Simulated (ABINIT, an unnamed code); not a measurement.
# TlBr (Pm-3m): Bethe-Salpeter spectra with ABINIT, part 2 of 3

Aim: the absorption spectrum of TlBr (Pm-3m) with electron-hole interaction, and what each part of the kernel does.

ABINIT 10.8.3.22 (patched build) and the unnamed code; PBE and many-body steps on it, plane waves. Known limits of the many-body steps: not at the basis limit; exchange with frozen shells missing; no spin-orbit coupling; coarse k mesh; bindings not settled in the k mesh.

So far. Step 5 (Excitons): The lowest state lies at 2.113 eV, 0.157 eV under the direct gap. Step 6 (Triplet (no exchange term)): The lowest triplet lies at 1.953 eV; without spin-orbit coupling triplets are dark, so no spectrum is read.

### 7. Beyond Tamm-Dancoff

Level of this step: Bethe-Salpeter equation on PBE with a scissors shift, plane waves, norm-conserving pseudopotentials (ABINIT).

run.abi

```
acell 3*1.0 Angstrom
rprim 
  3.980000000000 0.000000000000 0.000000000000
  0.000000000000 3.980000000000 0.000000000000
  0.000000000000 0.000000000000 3.980000000000
ntypat 2
znucl 81 35
natom 2
typat 1 2
xred 
  0.000000000000 0.000000000000 0.000000000000
  0.500000000000 0.500000000000 0.500000000000
pp_dirpath "pseudos"
pseudos "Tl.upf, Br.upf"
ecut 27
ngkpt 2 2 2
nshiftk 1
shiftk 0 0 0
kptopt 1
chksymbreak 0
istwfk *1
occopt 1
irdwfk 1
optdriver 99
bs_calctype 1
mbpt_sciss 0.407 eV
bs_loband 7
nband 13
bs_exchange_term 1
bs_coulomb_term 11
bs_coupling 1
bs_algorithm 1
bs_freq_mesh 0 6 0.05 eV
zcut 0.15 eV
ecuteps 3.6
ecutwfn 13.5
inclvkb 2
irdscr 1
indata_prefix "in"
outdata_prefix "out"
tmpdata_prefix "tmp"
```

Started as:

```bash
$ abinit run.abi > log
```

Numbers of over 12 decimals in the logs are rounded to 6 here.

Output:

```text
.Version 10.8.3.22 of ABINIT. v10.8.2 released Aug 2026.

 Symmetries : space group Pm -3 m (#221); Bravais cP (primitive cubic)
[... echo of the input left out ...]
== DATASET  1 ==================================================================
-   mpi_nproc: 1, omp_nthreads: -1 (-1 if OMP is not activated)

--- !DatasetInfo
iteration_state: {dtset: 1, }
dimensions: {natom: 2, nkpt: 4, mband: 13, nsppol: 1, nspinor: 1, nspden: 1, mpw: 1024, }
cutoff_energies: {ecut:  13.5, pawecutdg:  -1.0, }
electrons: {nelect:   2.00000000E+01, charge:   0.00000000E+00, occopt:   1.00000000E+00, tsmear:   1.00000000E-02, }

 Exciton: Calculation of dielectric properties by solving the Bethe-Salpeter equation
 in frequency domain and reciprocal space on a transitions basis set.
 Based on a program developed by L. Reining, V. Olevano, F. Sottile,
 S. Albrecht, and G. Onida. Incorporated in ABINIT by M. Giantomassi.

.Using double precision arithmetic ; gwpc =  8

[... cell and pseudopotentials left out ...]
--------------------------------------------------------------------------------

 ==== K-mesh for the wavefunctions ====
 Number of points in the irreducible wedge :     4
[... list of points left out ...]
 Together with 48 symmetry operations and time-reversal symmetry
 yields     8 points in the full Brillouin Zone.

 ==== Q-mesh for the screening function ====
 Number of points in the irreducible wedge :     4
[... list of points left out ...]
 Together with 48 symmetry operations and time-reversal symmetry
 yields     8 points in the full Brillouin Zone.

 vcoul_init : cutoff-mode = AUXILIARY_FUNCTION
 q-points for optical limit:   1
     1)      0.000010    0.000020    0.000030
 setmesh: FFT mesh size selected  =    20x   20x   20
[...]
q = (  1.197022  0.000000  0.000000) [r.l.u.]
 q = (  0.000000  1.197022  0.000000) [r.l.u.]
 q = (  0.000000  0.000000  1.197022) [r.l.u.]
 q = (  1.197022  0.000000  0.000000) [r.l.u.]
 q = (  0.000000  1.197022  0.000000) [r.l.u.]
 q = (  0.000000  0.000000  1.197022) [r.l.u.]
 Number of electrons calculated from density =   19.9683; Expected =   20.0000
 average of density, n =  0.046935
 r_s =    1.7198
 omega_plasma =   20.8979 [eV]

. Writing resonant excitonic Hamiltonian on file out_BSR; file size=   0.00 [Gb].
. Writing coupling excitonic Hamiltonian on file out_BSC; file size=   0.00 [Gb].
. Direct diagonalization of the full excitonic Hamiltonian, Matrix size= 192
. Using LAPACK sequential version to solve FHv = ev with H positive definite.
 First excitonic eigenvalue:    2.10 [eV].
 Last  excitonic eigenvalue:   12.32 [eV].

 GW  direct gap       2.27  0.00 [eV]
 EXC direct gap       2.10  0.00 [eV]
 EXC binding energy   0.17  0.00 [eV]

 Excitonic eigenvalues up to the GW energy gap [eV]
 97 (  2.10  0.00)
 98 (  2.10  0.00)
 99 (  2.10  0.00)

 Macroscopic dielectric function:
 omega [eV] <KS_RPA_nlf>  <GW_RPA_nlf>  <BSE>
   0.0000  16.9364   0.0000  14.7502   0.0000  16.1640  -0.0000
   0.0500  16.9434   0.0425  14.7543   0.0252  16.1701   0.0370
   0.1000  16.9642   0.0853  14.7668   0.0506  16.1883   0.0743
[...]
0.4000  17.3959   0.3661  15.0221   0.2122  16.5638   0.3153
   0.4500  17.5238   0.4205  15.0966   0.2420  16.6742   0.3609

 Writing KS-RPA macroscopic dielectric function without local fields to file: out_RPA_NLF_MDF
 Writing GW-RPA macroscopic dielectric function without local fields to file: out_GW_NLF_MDF
 Writing EXC Macroscopic dielectric function to file: out_EXC_MDF

== END DATASET(S) ==============================================================
================================================================================

 -outvars: echo values of variables after computation  --------
           etotal      0.0000000000E+00
            nband          13
             nkpt           4
          spgroup         221
 [... the other variables as echoed above ...]

 Calculation completed.
```

This step gave:

```
direct gap of the transition levels              : 2.270 eV
transitions in the window                        : 96
lowest state                                     : 2.1 eV
binding of the lowest state below the direct gap : 0.1700 eV
Coulomb term of one mesh cell                    : 0.3222 eV
```

The binding is 0.53 times the screened Coulomb term of one mesh cell (0.32 eV), so it is not shown settled.

The lowest state lies at 2.100 eV, 0.170 eV under the direct gap.

The ε₂ has structure finer than the step of the table below, so its rows give means over 0.5 eV, whole bins alone (the curve runs from 0 to 5.95 eV). Peaks (eV: height): BSE 2.10: 58.2, 2.75: 41.7, 4.30: 19.8; no electron-hole interaction 2.25: 42.3, 3.05: 50.3, 4.45: 19.7, 5.30: 12.1; Kohn-Sham, no shift 1.85: 42.7, 2.65: 50.8, 4.05: 19.9, 4.90: 12.2, 5.75: 19.4.

Mean over the three Cartesian directions of q; broadening 0.15 eV; transition window only. Limits: finite bands, cutoff and mesh; exchange with frozen shells missing; no spin-orbit coupling; coarse k mesh; exciton not shown settled in the k mesh. The ε₂ by photon energy; means over each step:

| photon energy (eV) | BSE | no electron-hole interaction | Kohn-Sham, no shift |
| --- | --- | --- | --- |
| 0.5 | 0.421 | 0.279 | 0.496 |
| 1.0 | 1.21 | 0.738 | 1.58 |
| 1.5 | 4.37 | 2.08 | 9.35 |
| 2.0 | 34.4 | 15.4 | 25.6 |
| 2.5 | 23.9 | 21.3 | 28.6 |
| 3.0 | 17.5 | 31.8 | 13.0 |
| 3.5 | 3.11 | 8.29 | 3.68 |
| 4.0 | 6.41 | 4.08 | 12.6 |
| 4.5 | 10.2 | 12.8 | 5.12 |
| 5.0 | 4.78 | 5.43 | 7.89 |
| 5.5 | 5.08 | 6.98 | 7.78 |

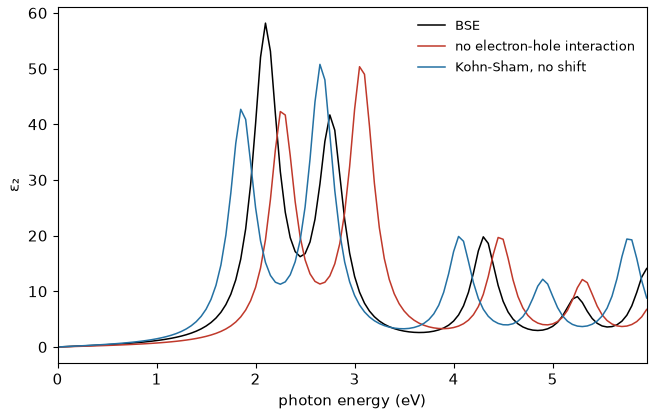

ε₂ against photon energy.

### 8. RPA with local fields (no direct term)

run.abi, as its differences from that of step 7:

```diff
@@ -29,6 +29,6 @@
 bs_exchange_term 1
-bs_coulomb_term 11
-bs_coupling 1
-bs_algorithm 1
-bs_freq_mesh 0 6 0.05 eV
+bs_coulomb_term 0
+bs_coupling 0
+bs_algorithm 2
+bs_freq_mesh 0 8 0.05 eV
 zcut 0.15 eV
@@ -38,2 +38,4 @@
 irdscr 1
+bs_haydock_niter 300
+bs_haydock_tol -0.02 0
 indata_prefix "in"
```

Started as:

```bash
$ abinit run.abi > log
```

Output:

```text
.Version 10.8.3.22 of ABINIT. v10.8.2 released Aug 2026.

 Symmetries : space group Pm -3 m (#221); Bravais cP (primitive cubic)
[... echo of the input left out ...]
== DATASET  1 ==================================================================
-   mpi_nproc: 1, omp_nthreads: -1 (-1 if OMP is not activated)

--- !DatasetInfo
iteration_state: {dtset: 1, }
dimensions: {natom: 2, nkpt: 4, mband: 13, nsppol: 1, nspinor: 1, nspden: 1, mpw: 1024, }
cutoff_energies: {ecut:  13.5, pawecutdg:  -1.0, }
[...]
0.0500  16.9434   0.0425  14.7543   0.0252  13.9525   0.0215
   0.1000  16.9642   0.0853  14.7668   0.0506  13.9632   0.0431
[...]
0.4000  17.3959   0.3661  15.0221   0.2122  14.1806   0.1801
   0.4500  17.5238   0.4205  15.0966   0.2420  14.2439   0.2051

== END DATASET(S) ==============================================================
================================================================================

 -outvars: echo values of variables after computation  --------
           etotal      0.0000000000E+00
            nband          13
             nkpt           4
          spgroup         221
 [... the other variables as echoed above ...]

 Calculation completed.
```

This step gave:

```
direct gap of the transition levels : 2.270 eV
transitions in the window           : 96
```

The ε₂ has structure finer than the step of the table below, so its rows give means over 0.25 eV, whole bins alone (the curve runs from 0 to 7.95 eV). Peaks (eV: height): BSE 2.400: 38.5, 3.150: 53.8, 4.600: 19.2, 6.350: 19.4; no electron-hole interaction 2.250: 42.3, 3.050: 50.3, 4.450: 19.7, 5.300: 12.1, 6.200: 19.5; Kohn-Sham, no shift 1.850: 42.7, 2.650: 50.8, 4.050: 19.9, 4.900: 12.2, 5.750: 19.4.

Mean over the three Cartesian directions of q; broadening 0.15 eV; transition window only. Limits: finite bands, cutoff and mesh; exchange with frozen shells missing; no spin-orbit coupling; coarse k mesh. The ε₂ by photon energy; means over each step:

| photon energy (eV) | BSE | no electron-hole interaction | Kohn-Sham, no shift |
| --- | --- | --- | --- |
| 0.25 | 0.110 | 0.129 | 0.220 |
| 0.50 | 0.232 | 0.275 | 0.483 |
| 0.75 | 0.383 | 0.459 | 0.857 |
| 1.00 | 0.590 | 0.720 | 1.50 |
| 1.25 | 0.908 | 1.14 | 2.90 |
| 1.50 | 1.47 | 1.95 | 7.43 |
| 1.75 | 2.70 | 3.98 | 28.1 |
| 2.00 | 6.57 | 12.1 | 26.6 |
| 2.25 | 24.4 | 35.3 | 12.3 |
| 2.50 | 25.9 | 17.7 | 27.7 |
| 2.75 | 13.1 | 14.1 | 36.5 |
| 3.00 | 31.8 | 39.0 | 10.2 |
| 3.25 | 36.1 | 24.1 | 4.38 |
| 3.50 | 9.79 | 6.93 | 3.38 |
| 3.75 | 4.26 | 3.74 | 5.38 |
| 4.00 | 3.21 | 3.64 | 15.5 |
| 4.25 | 4.80 | 8.16 | 9.73 |
| 4.50 | 14.3 | 16.4 | 4.28 |
| 4.75 | 10.2 | 6.31 | 7.34 |
| 5.00 | 3.42 | 4.48 | 8.95 |
| 5.25 | 3.05 | 9.70 | 4.04 |
| 5.50 | 5.30 | 6.38 | 6.22 |
| 5.75 | 3.28 | 4.02 | 16.2 |
| 6.00 | 4.05 | 9.80 | 7.56 |
| 6.25 | 13.0 | 15.1 | 3.48 |
| 6.50 | 11.7 | 4.90 | 5.78 |
| 6.75 | 4.33 | 3.83 | 3.76 |
| 7.00 | 6.67 | 6.05 | 1.63 |
| 7.25 | 5.46 | 2.49 | 2.19 |
| 7.50 | 1.93 | 1.59 | 2.37 |
| 7.75 | 1.80 | 2.68 | 1.22 |

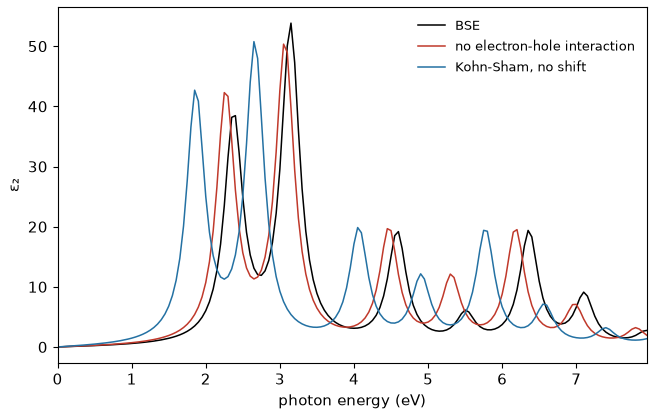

ε₂, plotted against photon energy.

### 9. Dielectric constant by perturbation theory

This step: unnamed code; DFT, PBE, linear response to an electric field, plane waves, PAW.

ε∞ sets how strongly the crystal screens. Perturbation theory gives it with local fields and without a sum over empty bands.

input.yaml

```yaml
crystal:
  lattice:
    - [3.98, 0.0, 0.0]
    - [0.0, 3.98, 0.0]
    - [0.0, 0.0, 3.98]
  atoms:
    - { symbol: Tl, position: [0.0, 0.0, 0.0] }
    - { symbol: Br, position: [0.5, 0.5, 0.5] }
kpoints:
  mp_grid: { grid: [6, 6, 6] }
hamiltonian:
  xc: pbe
scf:
  occupations: { method: fixed }
dielectric: {}
```

Started as:

```bash
$ dft run input.yaml --threads 1 --pin off --max-ram 1382MiB --backend cpu --events-out ev --progress --plain --runs-dir out
```

Output:

```text
Engine: dft, aarch64-unknown-linux-gnu
Pseudopotentials: kind: paw
Pseudopotential: Tl, paw, valence charge 13, recommended cutoff 420 eV (normal), Tl.paw
Pseudopotential: Br, paw, valence charge 7, recommended cutoff 420 eV (normal), Br.paw
Functional definition: PBE
  parameter kappa = 0.804
  parameter beta = 0.066725
  exchange = pbe_x(kappa = kappa, mu = beta*pi^2/3)
  correlation = pbe_c(beta = beta)
[...]
site 0:
         2.10834    0.00000    0.00000
         0.00000    2.10834   -0.00000
         0.00000   -0.00000    2.10834
    site 1:
        -2.10834   -0.00000    0.00000
        -0.00000   -2.10834    0.00000
         0.00000    0.00000   -2.10834
  Z* charge neutrality: 5.021e-3 e pre-enforcement
  solved inside a basis spanned on kpoints, on 6×6×6 k-points, its susceptibility summed on 10×10×10: ε∞ is read to err by 2.3e-2, Z* by 1.9e-2 e (field_mesh: kpoints solves on kpoints); Z* is corrected for what the basis lacks
[key lines of the parts left out:]
SCF converged after 12 iterations
Free energy (F): -14228.993410 eV
Fermi energy:    5.156059 eV
```

Elapsed: 16 s, on 1 thread; peak memory 0.4 GiB.

The field response gives a mean ε∞ of 6.04, which the model screening below takes as its input.

### 10. Model screening

This step: ABINIT 10.8.3.22 (patched build); Bethe-Salpeter equation on PBE with a scissors shift, plane waves, norm-conserving pseudopotentials.

run.abi, as its differences from that of step 8:

```diff
@@ -29,3 +29,3 @@
 bs_exchange_term 1
-bs_coulomb_term 0
+bs_coulomb_term 21
 bs_coupling 0
@@ -37,3 +37,4 @@
 inclvkb 2
-irdscr 1
+mdf_epsinf 6.04
+irdden 1
 bs_haydock_niter 300
```

Started as:

```bash
$ abinit run.abi > log
```

Output:

```text
.Version 10.8.3.22 of ABINIT. v10.8.2 released Aug 2026.

 Symmetries : space group Pm -3 m (#221); Bravais cP (primitive cubic)
[... echo of the input left out ...]
== DATASET  1 ==================================================================
-   mpi_nproc: 1, omp_nthreads: -1 (-1 if OMP is not activated)

--- !DatasetInfo
iteration_state: {dtset: 1, }
dimensions: {natom: 2, nkpt: 4, mband: 13, nsppol: 1, nspinor: 1, nspden: 1, mpw: 1024, }
cutoff_energies: {ecut:  13.5, pawecutdg:  -1.0, }
[...]
0.0500  16.9434   0.0425  14.7543   0.0252  19.4008   0.0676
   0.1000  16.9642   0.0853  14.7668   0.0506  19.4337   0.1358
[...]
0.4000  17.3959   0.3661  15.0221   0.2122  20.1239   0.5974
   0.4500  17.5238   0.4205  15.0966   0.2420  20.3312   0.6912

== END DATASET(S) ==============================================================
================================================================================

 -outvars: echo values of variables after computation  --------
           etotal      0.0000000000E+00
            nband          13
             nkpt           4
          spgroup         221
 [... the other variables as echoed above ...]

 Calculation completed.
```

This step gave:

- direct gap of the transition levels: 2.270 eV
- transitions in the window: 96
- Coulomb term of one mesh cell: 0.8510 eV

The ε₂ has structure finer than the step of the table below, so its rows give means over 0.5 eV, whole bins alone (the curve runs from 0 to 7.95 eV). Peaks (eV: height): BSE 1.65: 51.1, 2.35: 47.1, 3.85: 19.6, 5.55: 19.0; no electron-hole interaction 2.25: 42.3, 3.05: 50.3, 4.45: 19.7, 5.30: 12.1, 6.20: 19.5; Kohn-Sham, no shift 1.85: 42.7, 2.65: 50.8, 4.05: 19.9, 4.90: 12.2, 5.75: 19.4.

Mean over the three Cartesian directions of q; broadening 0.15 eV; transition window only. Limits: finite bands, cutoff and mesh; exchange with frozen shells missing; no spin-orbit coupling; coarse k mesh; exciton not shown settled in the k mesh. ε₂ against photon energy; means over each step:

| photon energy (eV) | BSE | no electron-hole interaction | Kohn-Sham, no shift |
| --- | --- | --- | --- |
| 0.5 | 0.835 | 0.279 | 0.496 |
| 1.0 | 3.31 | 0.738 | 1.58 |
| 1.5 | 28.2 | 2.08 | 9.35 |
| 2.0 | 22.3 | 15.4 | 25.6 |
| 2.5 | 25.2 | 21.3 | 28.6 |
| 3.0 | 3.75 | 31.8 | 13.0 |
| 3.5 | 5.52 | 8.29 | 3.68 |
| 4.0 | 10.9 | 4.08 | 12.6 |
| 4.5 | 3.96 | 12.8 | 5.12 |
| 5.0 | 5.08 | 5.43 | 7.89 |
| 5.5 | 11.9 | 6.98 | 7.78 |
| 6.0 | 3.80 | 10.6 | 9.05 |
| 6.5 | 3.69 | 6.21 | 4.97 |
| 7.0 | 2.03 | 4.88 | 1.90 |
| 7.5 | 1.90 | 1.85 | 2.17 |

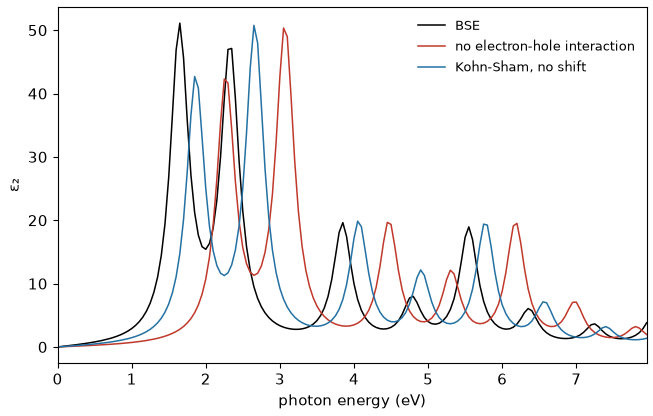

ε₂, plotted against photon energy.

### 11. Empty states on the mesh, 4×4×4 mesh, 24 bands

This step: DFT, PBE, plane waves, norm-conserving pseudopotentials.

run.abi

```
acell 3*1.0 Angstrom
rprim 
  3.980000000000 0.000000000000 0.000000000000
  0.000000000000 3.980000000000 0.000000000000
  0.000000000000 0.000000000000 3.980000000000
ntypat 2
znucl 81 35
natom 2
typat 1 2
xred 
  0.000000000000 0.000000000000 0.000000000000
  0.500000000000 0.500000000000 0.500000000000
pp_dirpath "pseudos"
pseudos "Tl.upf, Br.upf"
ecut 27
ngkpt 4 4 4
nshiftk 1
shiftk 0.11 0.21 0.31
kptopt 3
chksymbreak 0
iscf -2
irdden 1
istwfk *1
nband 24
nbdbuf 4
tolwfr 1e-09
nstep 60
prtvol 0
indata_prefix "in"
outdata_prefix "out"
tmpdata_prefix "tmp"
```

Started as:

```bash
$ abinit run.abi > log
```

Output:

```text
.Version 10.8.3.22 of ABINIT. v10.8.2 released Aug 2026.

 Symmetries : space group Pm -3 m (#221); Bravais cP (primitive cubic)
[... echo of the input left out ...]
== DATASET  1 ==================================================================
-   mpi_nproc: 1, omp_nthreads: -1 (-1 if OMP is not activated)

--- !DatasetInfo
iteration_state: {dtset: 1, }
dimensions: {natom: 2, nkpt: 64, mband: 24, nsppol: 1, nspinor: 1, nspden: 1, mpw: 2871, }
cutoff_energies: {ecut:  27.0, pawecutdg:  -1.0, }
[...]
-0.42345   -0.29047   -0.29027   -0.28430   -0.28425   -0.28417   -0.09324    0.03014
   0.03316    0.03960    0.31350    0.32377    0.33422    0.35640    0.37085    0.50892
   0.56107    0.56489    0.58703    0.61836    0.63786    0.65875    0.69655    0.71637
 prteigrs : prtvol=0 or 1, do not print more k-points.

== END DATASET(S) ==============================================================
================================================================================

 -outvars: echo values of variables after computation  --------
            nband          24
             nkpt          64
          spgroup         221
 [... the other variables as echoed above ...]

 Calculation completed.
```

Numbers from this step:

- gap: 2.385 eV
- k of the valence top: 0.0275, -0.4475, 0.0775
- k of the conduction bottom: -0.4725, 0.0525, 0.0775
- least direct gap: 2.392 eV
- k points computed: 64
- lowest point of the top converged band, above the valence top: 14.22 eV

On this mesh the gap is 2.385 eV.

### 12. Denser, shifted k mesh (4×4×4)

This step: Bethe-Salpeter equation on PBE with a scissors shift, plane waves, norm-conserving pseudopotentials.

run.abi, as its differences from that of step 11:

```diff
@@ -20,10 +20,23 @@
 chksymbreak 0
-iscf -2
+istwfk *1
+occopt 1
+irdwfk 1
+optdriver 99
+bs_calctype 1
+mbpt_sciss 0.407 eV
+bs_loband 7
+nband 13
+bs_exchange_term 1
+bs_coulomb_term 21
+bs_coupling 0
+bs_algorithm 2
+bs_freq_mesh 0 9 0.05 eV
+zcut 0.15 eV
+ecuteps 3
+ecutwfn 13.5
+inclvkb 2
+mdf_epsinf 6.04
 irdden 1
-istwfk *1
-nband 24
-nbdbuf 4
-tolwfr 1e-09
-nstep 60
-prtvol 0
+bs_haydock_niter 300
+bs_haydock_tol -0.02 0
 indata_prefix "in"
```

Started as:

```bash
$ abinit run.abi > log
```

Output:

```text
.Version 10.8.3.22 of ABINIT. v10.8.2 released Aug 2026.

 Symmetries : space group Pm -3 m (#221); Bravais cP (primitive cubic)
[... echo of the input left out ...]
== DATASET  1 ==================================================================
-   mpi_nproc: 1, omp_nthreads: -1 (-1 if OMP is not activated)

--- !DatasetInfo
iteration_state: {dtset: 1, }
dimensions: {natom: 2, nkpt: 64, mband: 13, nsppol: 1, nspinor: 1, nspden: 1, mpw: 1016, }
cutoff_energies: {ecut:  13.5, pawecutdg:  -1.0, }
[...]
0.0500   5.6932   0.0039   5.3059   0.0028   5.9544   0.0046
   0.1000   5.6951   0.0077   5.3073   0.0057   5.9567   0.0092
[...]
0.4000   5.7340   0.0317   5.3358   0.0231   6.0027   0.0376
   0.4500   5.7451   0.0359   5.3440   0.0262   6.0160   0.0427

== END DATASET(S) ==============================================================
================================================================================

 -outvars: echo values of variables after computation  --------
           etotal      0.0000000000E+00
            nband          13
             nkpt          64
          spgroup         221
 [... the other variables as echoed above ...]

 Calculation completed.
```

Numbers from this step:

```yaml
direct_gap_of_the_transition_levels: 2.799 eV
transitions_in_the_window: 768
coulomb_term_of_one_mesh_cell: 0.4255 eV
```

(Continued in part 3 of 3.)

[Paths, hosts, dates, memory and timing lines, banners, echoed tables and standing remarks are left out of the program output.]

[Logs are printed without paths, hosts, clocks, repeated set-up lines and the standing remarks that a program may print on its own settings, such as how far it seeks lower states.]

[Runs of the session that timed out or met a known fault of the program may be left out.]

[Hosts, paths, dates, database ids (printed as entryN), source tags and the programs' standing remarks are cut or masked in the printed files.]

[G0W0 gaps are taken among the corrected bands and points alone; a level outside them can change the order at an edge.]

[Where the unnamed code stands beside ABINIT at settings called matched, ABINIT's density can come from a denser mesh and the files from another edition; pairs whose starting gaps differed by over 0.03 eV were left out, so agreement reads better than it is.]
